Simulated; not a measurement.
## Charge state 0 of Cs_Al in AlN (P6_3mc)

One charge state (0) of a substitutional impurity in AlN (P6_3mc), run in a cell of 72 host atoms with 1 Al taken out and 1 Cs put in.

Program: an electronic-structure code. Level of theory: plane-wave PAW DFT, r2SCAN; relaxation and single points of a defect supercell. Results are calculated unless marked as measured.

### 1. Set-up

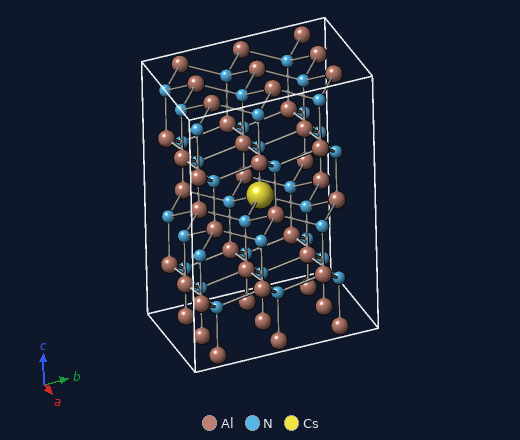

The cell as given, slightly off an axis (aluminium pink, nitrogen blue, caesium yellow). Some periodic images of atoms are drawn too.

The cell holds 72 atoms: 35 Al, 36 N and 1 Cs. Its edges and angles: a = 9.320 Å, b = 9.320 Å, c = 9.956 Å, α = 90.0°, β = 90.0°, γ = 120.0°. It derives from AlN (space group P6_3mc). Nearest the centre at fractional (0.444, 0.556, 0.500): Cs34 at 0.00 Å, N11 at 1.89 Å, N43 at 1.89 Å, N35 at 1.89 Å, N40 at 1.90 Å, Al9 at 3.07 Å, Al13 at 3.07 Å, Al41 at 3.07 Å.

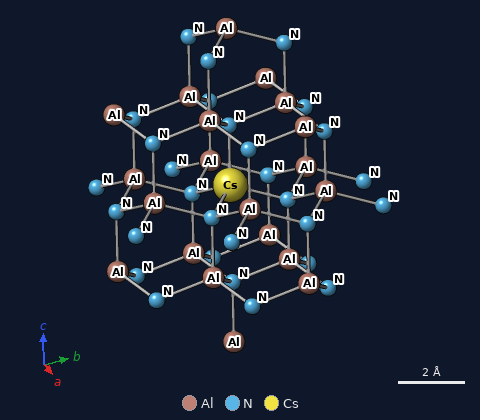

The atoms within 5 Å of the centre.

Coordinates:

```xyz
72
Lattice="9.3196 0.0000 0.0000 -4.6598 8.0710 0.0000 0.0000 0.0000 9.9565" Properties=species:S:1:pos:R:3 pbc="T T T"
Al    1.5533    0.8968    2.4852
Al    0.0000    1.7936    4.9743
N     1.5533    0.8968    4.3848
N     0.0000    1.7936    1.8957
Al    1.5533    0.8968    7.4634
Al    0.0000    1.7936    9.9525
N     1.5533    0.8968    9.3631
N     0.0000    1.7936    6.8739
Al    0.0000    3.5871    2.4852
Al   -1.5533    4.4839    4.9743
N     0.0000    3.5871    4.3848
N    -1.5533    4.4839    1.8957
Al    0.0000    3.5871    7.4634
Al   -1.5533    4.4839    9.9525
N     0.0000    3.5871    9.3631
N    -1.5533    4.4839    6.8739
Al   -1.5533    6.2774    2.4852
Al   -3.1065    7.1742    4.9743
N    -1.5533    6.2774    4.3848
N    -3.1065    7.1742    1.8957
Al   -1.5533    6.2774    7.4634
Al   -3.1065    7.1742    9.9525
N    -1.5533    6.2774    9.3631
N    -3.1065    7.1742    6.8739
Al    4.6598    0.8968    2.4852
Al    3.1065    1.7936    4.9743
N     4.6598    0.8968    4.3848
N     3.1065    1.7936    1.8957
Al    4.6598    0.8968    7.4634
Al    3.1065    1.7936    9.9525
N     4.6598    0.8968    9.3631
N     3.1065    1.7936    6.8739
Al    3.1065    3.5871    2.4852
Cs    1.5533    4.4839    4.9743
N     3.1065    3.5871    4.3848
N     1.5533    4.4839    1.8957
Al    3.1065    3.5871    7.4634
Al    1.5533    4.4839    9.9525
N     3.1065    3.5871    9.3631
N     1.5533    4.4839    6.8739
Al    1.5533    6.2774    2.4852
Al    0.0000    7.1742    4.9743
N     1.5533    6.2774    4.3848
N     0.0000    7.1742    1.8957
Al    1.5533    6.2774    7.4634
Al    0.0000    7.1742    9.9525
N     1.5533    6.2774    9.3631
N     0.0000    7.1742    6.8739
Al    7.7663    0.8968    2.4852
Al    6.2130    1.7936    4.9743
N     7.7663    0.8968    4.3848
N     6.2130    1.7936    1.8957
Al    7.7663    0.8968    7.4634
Al    6.2130    1.7936    9.9525
N     7.7663    0.8968    9.3631
N     6.2130    1.7936    6.8739
Al    6.2130    3.5871    2.4852
Al    4.6598    4.4839    4.9743
N     6.2130    3.5871    4.3848
N     4.6598    4.4839    1.8957
Al    6.2130    3.5871    7.4634
Al    4.6598    4.4839    9.9525
N     6.2130    3.5871    9.3631
N     4.6598    4.4839    6.8739
Al    4.6598    6.2774    2.4852
Al    3.1065    7.1742    4.9743
N     4.6598    6.2774    4.3848
N     3.1065    7.1742    1.8957
Al    4.6598    6.2774    7.4634
Al    3.1065    7.1742    9.9525
N     4.6598    6.2774    9.3631
N     3.1065    7.1742    6.8739
```

Screening for the image-charge correction: ε∞ = (4.49, 4.49, 4.72), ε0 = (8.15, 8.15, 9.65), computed on the host (DFPT, PBEsol, on the r2SCAN cell), and a cell off the functional's own equilibrium shifts the ionic part.

The cell's shortest repeat is 9.3 Å.

The total moment is held at 2 μB.

### 2. Geometry, r2SCAN

Each atom starts 0.05 Å or so off its site in a random direction: a symmetric start keeps its symmetry, and would miss off-centre moves and Jahn–Teller distortions. Forces are taken at one point at (¼, ¼, ¼). The moment is locked at 2 μB to get this spin state; other moments, where tried, are runs of their own.

q0_M2.relax/input.yaml reads:

```yaml
crystal:
  lattice:
    - [3.10652185, 3.0e-08, 0.0]
    - [-1.55326095, 2.69032682, 0.0]
    - [0.0, 0.0, 4.97823886]
  atoms:
    - { symbol: Al, position: [0.66666667, 0.33333333, 0.49920333] }
    - { symbol: Al, position: [0.33333333, 0.66666667, 0.99920333] }
    - { symbol: "N", position: [0.66666667, 0.33333333, 0.88079667] }
    - { symbol: "N", position: [0.33333333, 0.66666667, 0.38079667] }
  supercell: [3, 3, 2]
  defects: [{ substitution: { at: 33, symbol: Cs } }]
basis:
  ecutwfc: 500
  xc_grid: 2
hamiltonian:
  xc: r2scan
  pseudopotentials: { kind: paw, paw: { folder: soft_1 } }
kpoints:
  mp_grid: { grid: [1, 1, 1], shift: [0.25, 0.25, 0.25] }
magnetization:
  spin_polarized: true
  initial_magnetization: 2
  spin_locking: { lock_magnetization: hard }
scf:
  occupations: { method: fixed }
  max_iter: 80
output:
  forces: true
  charged_corrections: { epsilon: [4.49, 4.49, 4.72], static_epsilon: [8.15, 8.15, 9.65] }
relax:
  f_tol: 0.02
  max_steps: 80
  random_displacement: { amplitude: 0.05, seed: 8892 }
checkpoint:
  write: "../q0_M2.relax.run"
  compress: false
  write_wavefunctions: true
  write_every: 100000
```

Launch:

```console
$ dft run input.yaml --threads 4 --pin off --max-ram 15073MiB --backend cpu --events-out ev --progress --plain --runs-dir out
```

Numbers of over 12 decimals in the logs are rounded to 6 here.

The log of the run:

```text
[... repeated set-up lines and file paths are left out, and long positions are rounded to six places ...]
Warning: This run holds its total moment fixed (magnetization.spin_locking.lock_magnetization: hard) and mixes its density by anderson or broyden (scf.mixing.algorithm, typed or taken by auto). [...]
Engine: dft, aarch64-unknown-linux-gnu
Pseudopotentials: kind: paw
Pseudopotential: Al, paw, valence charge 3, recommended cutoff 500 eV (meta_gga), soft_1/Al.paw
Pseudopotential: N, paw, valence charge 5, recommended cutoff 500 eV (meta_gga), soft_1/N.paw
Pseudopotential: Cs, paw, valence charge 9, recommended cutoff 500 eV (meta_gga), soft_1/Cs.paw
Functional definition: r2SCAN
  parameter k0 = 0.174
  parameter k1 = 0.065
  parameter a1 = 4.9479
  exchange = r2scan_x(k0 = k0, k1 = k1, a1 = a1)
  correlation = r2scan_c
Crystal: 72 atoms, lattice volume = 748.907 Å³
Basis set: ecut = 500 eV, 18913 PW (Γ), exchange–correlation on 144×144×150 points (8 copies of the dense FFT grid, shifted against one another)
Bands: 220, of which v1, the nominal top of the filled ones, is band 147 counted from 1 (146 counted from 0)
Symmetry: 1 space group operations
k-points: 1
Non-local potential: Al, projectors of the file, l = 0: 2, l = 1: 2, l = 2: 1
Non-local potential: N, projectors of the file, l = 0: 2, l = 1: 2, l = 2: 1
Non-local potential: Cs, projectors of the file, l = 0: 3, l = 1: 2, l = 2: 2, l = 3: 2
PAW form: soft (Blöchl's): semilocal exchange-correlation on the pseudo side does not see the compensation charge
PAW frozen core: Al, regenerated for the run's functional (the file was generated under x = pbe(κ = 0.804, μ = 0.219515), c = pbe(β = 0.066725))
PAW frozen core: N, regenerated for the run's functional (the file was generated under x = pbe(κ = 0.804, μ = 0.219515), c = pbe(β = 0.066725))
PAW frozen core: Cs, regenerated for the run's functional (the file was generated under x = pbe(κ = 0.804, μ = 0.219515), c = pbe(β = 0.066725))
PAW one-centre angular grid: Al, 302 points (default); XC on 160 Gauss nodes
PAW one-centre angular grid: N, 302 points (default); XC on 160 Gauss nodes
PAW one-centre angular grid: Cs, 302 points (default); XC on 160 Gauss nodes
Initial density: superposition of atomic densities (chi_scale 0.1, normalization cell, long waves kept (reshape's long-wave potential 0.17 eV rms))
Starting moments: Σ|m| = 2 μB on 72 of 72 sites
Initial wavefunctions: pseudopotential atomic-orbital guess
Functional: x = r2scan, c = r2scan; τ floored in thin density (d = 2e-4 eV/Å³)
SCF iter   1: F=—  HF=-38584.791631 eV  |F-HF|=—  |Δ(HF+E_count)|=         —  Δρ=6.89e-2 (↑6.89e-2 ↓6.71e-2)  dr2=1.73e2  dr2_τ=5.03e0  dr2_m=4.40e-1  M=2.000 μB ∫|m|=2.032 μB  β_m=1.20  ethr=3.10e-3  ⟨swp⟩=5.0  Hψ=1506  notcnv=0  defer=138
preconditioner: auto → Resta (q_TF=auto, 2.335 Å⁻¹)  ε∞=3.3  [insulator: Δε(μ)=0.119 eV  Ē_g=15.133 eV  n_scr=156 (ndim 8)  ℏωp=23.2 eV  f_vac=0.000  ε∞_Penn≈3.3]
spin=Collinear: Resta preconditioning applied to the charge; magnetization (m = ρ↑ − ρ↓) channel mixes plain (no charge-response kernel on spin).
SCF iter   2: F=—  HF=-38551.026110 eV  |F-HF|=—  |Δ(HF+E_count)|=    3.38e1  Δρ=3.52e-2 (↑3.52e-2 ↓3.52e-2)  dr2=4.89e1  dr2_τ=3.72e-1  dr2_m=9.98e-3  M=2.000 μB ∫|m|=2.154 μB  β_m=1.20  ethr=3.10e-3  ⟨swp⟩=3.0  Hψ=761  notcnv=0  defer=142  κ⁻¹=1.0e0(r=1)
SCF iter   3: F=—  HF=-38545.561410 eV  |F-HF|=—  |Δ(HF+E_count)|=    5.46e0  Δρ=1.75e-2 (↑1.75e-2 ↓1.74e-2)  dr2=5.88e0  dr2_τ=6.08e-2  dr2_m=5.58e-3  M=2.000 μB ∫|m|=2.179 μB  β_m=1.20  ethr=3.10e-3  ⟨swp⟩=3.0  Hψ=768  notcnv=0  defer=140  κ⁻¹=6.7e-2(r=2)
SCF iter   4: F=—  HF=-38546.147654 eV  |F-HF|=—  |Δ(HF+E_count)|=   5.86e-1  Δρ=1.17e-2 (↑1.17e-2 ↓1.17e-2)  dr2=2.12e0  dr2_τ=3.01e-2  dr2_m=1.23e-3  M=2.000 μB ∫|m|=2.167 μB  β_m=1.20  ethr=2.00e-3  ⟨swp⟩=2.0  Hψ=463  notcnv=0  defer=140  κ⁻¹=6.2e-3(r=3)
SCF iter   5: F=—  HF=-38546.305437 eV  |F-HF|=—  |Δ(HF+E_count)|=   1.58e-1  Δρ=1.79e-3 (↑1.79e-3 ↓1.67e-3)  dr2=6.02e-2  dr2_τ=1.23e-3  dr2_m=3.43e-3  M=2.000 μB ∫|m|=2.141 μB  β_m=1.20  ethr=7.21e-4  ⟨swp⟩=3.0  Hψ=461  notcnv=0  defer=142  κ⁻¹=3.5e-4(r=4)
SCF iter   6: F=—  HF=-38546.316293 eV  |F-HF|=—  |Δ(HF+E_count)|=   1.09e-2  Δρ=9.35e-4 (↑9.35e-4 ↓8.97e-4)  dr2=1.74e-2  dr2_τ=2.54e-4  dr2_m=2.05e-4  M=2.000 μB ∫|m|=2.149 μB  β_m=1.20  ethr=2.05e-5  ⟨swp⟩=2.0  Hψ=754  notcnv=0  defer=142  κ⁻¹=2.2e-4(r=5)
SCF iter   7: F=—  HF=-38546.318248 eV  |F-HF|=—  |Δ(HF+E_count)|=   1.95e-3  Δρ=4.95e-4 (↑4.60e-4 ↓4.95e-4)  dr2=3.64e-3  dr2_τ=6.52e-5  dr2_m=5.55e-5  M=2.000 μB ∫|m|=2.152 μB  β_m=1.20  ethr=5.94e-6  ⟨swp⟩=2.5  Hψ=605  notcnv=0  defer=142  κ⁻¹=2.2e-5(r=6)
SCF iter   8: F=—  HF=-38546.318452 eV  |F-HF|=—  |Δ(HF+E_count)|=   2.04e-4  Δρ=2.33e-4 (↑2.33e-4 ↓2.31e-4)  dr2=9.66e-4  dr2_τ=1.53e-5  dr2_m=9.59e-6  M=2.000 μB ∫|m|=2.150 μB  β_m=1.20  ethr=1.24e-6  ⟨swp⟩=2.0  Hψ=604  notcnv=0  defer=142  κ⁻¹=5.4e-6(r=7)
SCF iter   9: F=—  HF=-38546.318674 eV  |F-HF|=—  |Δ(HF+E_count)|=   2.22e-4  Δρ=9.02e-5 (↑8.64e-5 ↓9.02e-5)  dr2=1.92e-4  dr2_τ=1.90e-6  dr2_m=1.24e-6  M=2.000 μB ∫|m|=2.149 μB  β_m=1.20  ethr=3.29e-7  ⟨swp⟩=2.0  Hψ=600  notcnv=0  defer=142  κ⁻¹=9.7e-7(r=8)
SCF iter  10: F=—  HF=-38546.318705 eV  |F-HF|=—  |Δ(HF+E_count)|=   3.10e-5  Δρ=3.49e-5 (↑3.34e-5 ↓3.49e-5)  dr2=2.14e-5  dr2_τ=4.55e-7  dr2_m=2.21e-6  M=2.000 μB ∫|m|=2.149 μB  β_m=1.20  ethr=6.53e-8  ⟨swp⟩=2.0  Hψ=600  notcnv=0  defer=142  κ⁻¹=6.5e-7(r=8)
SCF iter  11: F=—  HF=-38546.318712 eV  |F-HF|=—  |Δ(HF+E_count)|=   6.89e-6  Δρ=4.16e-5 (↑1.90e-5 ↓4.16e-5)  dr2=1.83e-5  dr2_τ=2.95e-7  dr2_m=2.41e-6  M=2.000 μB ∫|m|=2.149 μB  β_m=1.20  ethr=3.40e-9  ⟨swp⟩=4.0  Hψ=1042  notcnv=0  κ⁻¹=2.1e-6(r=8)
SCF iter  12: F=—  HF=-38546.318714 eV  |F-HF|=—  |Δ(HF+E_count)|=   2.53e-6  Δρ=4.11e-5 (↑1.66e-5 ↓4.11e-5)  dr2=1.90e-5  dr2_τ=2.26e-7  dr2_m=1.90e-6  M=2.000 μB ∫|m|=2.149 μB  β_m=1.20  ethr=6.21e-9  ⟨swp⟩=2.0  Hψ=600  notcnv=0  defer=142  κ⁻¹=1.4e-7(r=8)
SCF iter  13: F=—  HF=-38546.318715 eV  |F-HF|=—  |Δ(HF+E_count)|=   8.12e-7  Δρ=2.86e-5 (↑1.51e-5 ↓2.86e-5)  dr2=1.14e-5  dr2_τ=1.16e-7  dr2_m=6.57e-7  M=2.000 μB ∫|m|=2.149 μB  β_m=1.20  ethr=6.21e-9  ⟨swp⟩=2.5  Hψ=601  notcnv=0  defer=142  κ⁻¹=7.0e-6(r=8)
SCF iter  14: F=—  HF=-38546.318713 eV  |F-HF|=—  |Δ(HF+E_count)|=   1.71e-6  Δρ=1.14e-5 (↑8.39e-6 ↓1.14e-5)  dr2=1.50e-6  dr2_τ=3.27e-8  dr2_m=2.22e-7  M=2.000 μB ∫|m|=2.149 μB  β_m=1.20  ethr=3.40e-9  ⟨swp⟩=4.5  Hψ=1258  notcnv=0  κ⁻¹=1.1e-5(r=8)
[...]
SCF iter   3: F=—  HF=-38559.649631 eV  |F-HF|=—  |Δ(HF+E_count)|=   2.42e-4  Δρ=2.44e-4 (↑1.97e-4 ↓2.44e-4)  dr2=1.56e-3  dr2_τ=5.36e-6  dr2_m=1.29e-5  M=2.000 μB ∫|m|=2.227 μB  β_m=1.20  ethr=1.01e-6  ⟨swp⟩=2.0  Hψ=534  notcnv=0  defer=132  κ⁻¹=1.2e-1(r=2)
SCF iter   4: F=—  HF=-38559.649535 eV  |F-HF|=—  |Δ(HF+E_count)|=   9.65e-5  Δρ=2.37e-4 (↑1.07e-4 ↓2.37e-4)  dr2=7.11e-4  dr2_τ=1.64e-5  dr2_m=9.57e-5  M=2.000 μB ∫|m|=2.227 μB  β_m=1.20  ethr=5.30e-7  ⟨swp⟩=2.0  Hψ=604  notcnv=0  defer=132  κ⁻¹=1.5e-2(r=3)
SCF iter   5: F=—  HF=-38559.649580 eV  |F-HF|=—  |Δ(HF+E_count)|=   4.49e-5  Δρ=1.18e-4 (↑8.14e-5 ↓1.18e-4)  dr2=2.77e-4  dr2_τ=2.75e-6  dr2_m=1.30e-5  M=2.000 μB ∫|m|=2.227 μB  β_m=1.20  ethr=2.42e-7  ⟨swp⟩=2.0  Hψ=564  notcnv=0  defer=132  κ⁻¹=5.8e-3(r=4)
SCF iter   6: F=—  HF=-38559.649561 eV  |F-HF|=—  |Δ(HF+E_count)|=   1.82e-5  Δρ=3.05e-5 (↑2.62e-5 ↓3.05e-5)  dr2=1.64e-5  dr2_τ=2.45e-7  dr2_m=1.07e-6  M=2.000 μB ∫|m|=2.227 μB  β_m=1.20  ethr=9.42e-8  ⟨swp⟩=2.0  Hψ=602  notcnv=0  defer=132  κ⁻¹=9.3e-4(r=5)
SCF iter   7: F=—  HF=-38559.649040 eV  |F-HF|=—  |Δ(HF+E_count)|=   5.21e-4  Δρ=1.64e-5 (↑1.64e-5 ↓1.54e-5)  dr2=4.41e-6  dr2_τ=5.27e-8  dr2_m=5.96e-8  M=2.000 μB ∫|m|=2.227 μB  β_m=1.20  ethr=5.58e-9  ⟨swp⟩=2.0  Hψ=567  notcnv=0  defer=132  κ⁻¹=4.8e-4(r=6)
SCF iter   8: F=—  HF=-38559.649042 eV  |F-HF|=—  |Δ(HF+E_count)|=   1.28e-6  Δρ=7.27e-6 (↑6.94e-6 ↓7.27e-6)  dr2=8.39e-7  dr2_τ=1.05e-8  dr2_m=1.33e-8  M=2.000 μB ∫|m|=2.227 μB  β_m=1.20  ethr=1.50e-9  ⟨swp⟩=2.0  Hψ=602  notcnv=0  defer=132  κ⁻¹=6.0e-5(r=7)
SCF iter   9: F=—  HF=-38559.649042 eV  |F-HF|=—  |Δ(HF+E_count)|=   3.68e-7  Δρ=2.40e-6 (↑2.40e-6 ↓2.32e-6)  dr2=8.50e-8  dr2_τ=2.30e-9  dr2_m=3.72e-9  M=2.000 μB ∫|m|=2.227 μB  β_m=1.20  ethr=3.40e-11  ⟨swp⟩=2.0  Hψ=1344  notcnv=0  κ⁻¹=2.1e-5(r=8)
SCF iter  10: F=—  HF=-38559.649042 eV  |F-HF|=—  |Δ(HF+E_count)|=   7.68e-8  Δρ=1.81e-6 (↑1.28e-6 ↓1.81e-6)  dr2=4.62e-8  dr2_τ=7.47e-10  dr2_m=2.71e-9  M=2.000 μB ∫|m|=2.227 μB  β_m=1.20  ethr=2.89e-11  ⟨swp⟩=3.0  Hψ=1036  notcnv=0  κ⁻¹=3.3e-6(r=8)
SCF iter  11: F=-38559.649042 eV  HF=-38559.649042 eV  |F-HF|=1.72e-9  |Δ(HF+E_count)|=   1.51e-8  Δρ=9.49e-7 (↑7.29e-7 ↓9.49e-7)  dr2=1.35e-8  dr2_τ=2.41e-10  dr2_m=8.57e-10  M=2.000 μB ∫|m|=2.227 μB  ethr=1.57e-11  ⟨swp⟩=3.0  Hψ=1001  notcnv=0
SCF 12 converged in 11 iterations: F = -38559.649042 eV  dr2 = 1.35e-8
relax step  12: F+E_penalty+E_count = -38559.64904203 eV  Δ(F+E_penalty+E_count) = -2.832e-4 eV  max|allowed force component| = 1.318e-2 eV/Å  Δτ_max = 0.0070 Å  (11 SCF iters, accepted)
NSCF: frozen V_eff on 1 k-points
the band table was solved once a step of the walk had ended and its energy, with any forces and stress, was formed, with the checks that follow a solve (2360 applications of the Hamiltonian). They found nothing against the state; [...]
iter 1 solved again at ethr=4.63e-12 eV; its pass at ethr=3.10e-3 eV (dr2=1.36e-8 eV) is discarded
SCF iter   1: F=—  HF=-38559.649042 eV  |F-HF|=—  |Δ(HF+E_count)|=         —  Δρ=9.49e-7 (↑7.29e-7 ↓9.49e-7)  dr2=1.35e-8  dr2_τ=2.40e-10  dr2_m=8.57e-10  M=2.000 μB ∫|m|=2.227 μB  β_m=1.20  ethr=4.63e-12  ⟨swp⟩=1.0  Hψ=1220  notcnv=0
SCF iter   2: F=-38559.649042 eV  HF=-38559.649042 eV  |F-HF|=7.71e-10  |Δ(HF+E_count)|=   3.17e-9  Δρ=7.02e-7 (↑5.60e-7 ↓7.02e-7)  dr2=9.95e-9  dr2_τ=7.41e-11  dr2_m=1.80e-10  M=2.000 μB ∫|m|=2.227 μB  ethr=4.58e-12  ⟨swp⟩=2.5  Hψ=744  notcnv=0
SCF 13 converged in 2 iterations: F = -38559.649042 eV  dr2 = 9.95e-9
NSCF: frozen V_eff on 1 k-points
the band table was solved once a step of the walk had ended and its energy, with any forces and stress, was formed, with the checks that follow a solve (1585 applications of the Hamiltonian). They found nothing against the state; [...]
SCF converged after 2 iterations
Stability not checked: this state was not tested for a lower state beside it, because the mixer in use, unlike msr1, does not test its closes by its own steps (another_mixer; see scf.mixing.algorithm and scf.lower_state_search)
Magnetization: 2.0000 μB (148.0000 up, 146.0000 down)
Absolute magnetization: 2.2278 μB (∫|ρ↑−ρ↓|, with the PAW one-centre terms)
Spin contamination: 0.0137 ħ² per cell (⟨S²⟩ above its minimum at these occupations)
Per-site moments (μB) at R_I (Å): [(4.739785959710489e-5, 0.769821), (-0.0013171, 0.759285), (0.00253983, 0.776293), [... 69 left out ...]
Free energy (F): -38559.649042 eV
Harris-Foulkes:  -38559.649042 eV  (|F-HF|=7.71e-10)
Internal energy: -38559.649042 eV  (E = F + TS)
E sigma→0 (E₀):  -38559.649042 eV
Fermi energy:    8.378353 (↑ 8.112965, ↓ 8.378353) eV
--- Per-component energies (eV) ---
  E_band       = 478.534996
  E_kinetic    = 5830.851383
  E_local      = -7585.707735  (includes V_loc(G=0)·N_el)
  E_nonlocal   = 1591.664012
  E_hartree    = 2838.338401
  E_xc         = -3610.038274
  E_vxc        = -4376.162449  (∫ρ·V_xc dr)
  E_paw        = -26393.981978  (= ΣΔE_a)
  E_vpaw       = -890.703578  (= ΣTr[D̂ρ^β])
  E_aug_tail   = 0.000329  (compensation charges beyond the density's cutoff)
  E_vtau       = 231.916348  (kinetic-family band-sum trace: ∫τ·v_τ [+ j·A + Jᵃ·Aᵃ] dr)
  E_ewald      = -11227.656943
  E_core_change = -3.118236  (= ΣΔE_core)
  E_smearing   = -0.000000  (= −TS)
  E_closure    = 0.000000  (closes the sum)
  Σ components = -38559.649042   (vs F -38559.649042, Δ=0.00e0)
--- Forces (eV/Å), atoms counted from 1 ---
  atom   1  Al     0.00113933     0.00083391     0.00154500
  atom   2  Al    -0.00077659    -0.00965228     0.00089120
  [... 6 atoms left out ...]
  atom   9  Al     0.00559904     0.00253306    -0.00974662
  [... 1 atom left out ...]
  atom  11  N      0.00128281     0.00628826     0.00457937
  [... 1 atom left out ...]
  atom  13  Al    -0.00164909    -0.00255541    -0.00083219
  [... 20 atoms left out ...]
  atom  34  Cs    -0.00435152    -0.00921888     0.00639425
  atom  35  N      0.00177782     0.00328365    -0.00156842
  [... 1 atom left out ...]
  atom  37  Al     0.00021280    -0.00051252    -0.00139575
  [... 2 atoms left out ...]
  atom  40  N      0.00269317    -0.00192678    -0.00767626
  atom  41  Al     0.00206379     0.00519001     0.01321688
  [... 1 atom left out ...]
  atom  43  N     -0.00250117     0.00549518    -0.00410592
  [... 1 atom left out ...]
  atom  45  Al     0.00047390     0.00291825    -0.00479110
  [... 27 atoms left out ...]
  max |Σ_I F_I| component: 5.86e-3 eV/Å
--- Band table (eV) ---
  k-point 0 ↑: bands = ["-13.3369", "-8.5501", "-8.3362", "-8.1805", [... 212 left out ...] "18.3322", "18.3971", "18.5516", "18.6509"]
  k-point 0 ↓: bands = ["-13.1266", "-8.4805", "-8.2177", "-8.1449", [... 212 left out ...] "18.3631", "18.4224", "18.5860", "18.7227"]
--- Relaxed structure (12 steps of the walk, 10 accepted, 0 SCFs on fresh bases) ---
  F+E_penalty+E_count = -38559.64904203 eV   max|allowed force component| = 1.318e-2 eV/Å
  atoms:
    - { symbol: Al, position: [0.222535, 0.110823, 0.248358] }
    - { symbol: Al, position: [0.105142, 0.216311, 0.499264] }
    [... 6 atoms left out ...]
    - { symbol: Al, position: [0.218133, 0.442818, 0.231826] }
    [... 1 atom left out ...]
    - { symbol: N, position: [0.169333, 0.418922, 0.416928] }
    [... 1 atom left out ...]
    - { symbol: Al, position: [0.216141, 0.441714, 0.766662] }
    [... 20 atoms left out ...]
    - { symbol: Cs, position: [0.442531, 0.541666, 0.516032] }
    - { symbol: N, position: [0.585351, 0.416054, 0.416080] }
    [... 1 atom left out ...]
    - { symbol: Al, position: [0.559997, 0.441542, 0.767388] }
    [... 2 atoms left out ...]
    - { symbol: N, position: [0.445471, 0.556109, 0.768676] }
    - { symbol: Al, position: [0.558521, 0.783331, 0.237567] }
    [... 1 atom left out ...]
    - { symbol: N, position: [0.578383, 0.824296, 0.419385] }
    [... 1 atom left out ...]
    - { symbol: Al, position: [0.559696, 0.785242, 0.765294] }
    [... 27 atoms left out ...]
```

Run time: 6.8 min. Hardware: 4 threads of Arm Neoverse V1, shared host; peak memory 2.7 GiB.

(Continued in part 2 of 2.)

[Logs are printed without paths, hosts, clocks, repeated set-up lines and the standing remarks that a program may print on its own settings, such as how far it seeks lower states.]

[Hosts, paths, dates, database ids (printed as entryN), source tags and the programs' standing remarks are cut or masked in the printed files.]

[A defect's name tells the site on which it was built; relaxed atoms can leave that site.]

[For some hosts the program warned that the k-mesh of the response run may be too coarse for force constants and the static dielectric constant; such warnings are not shown here.]
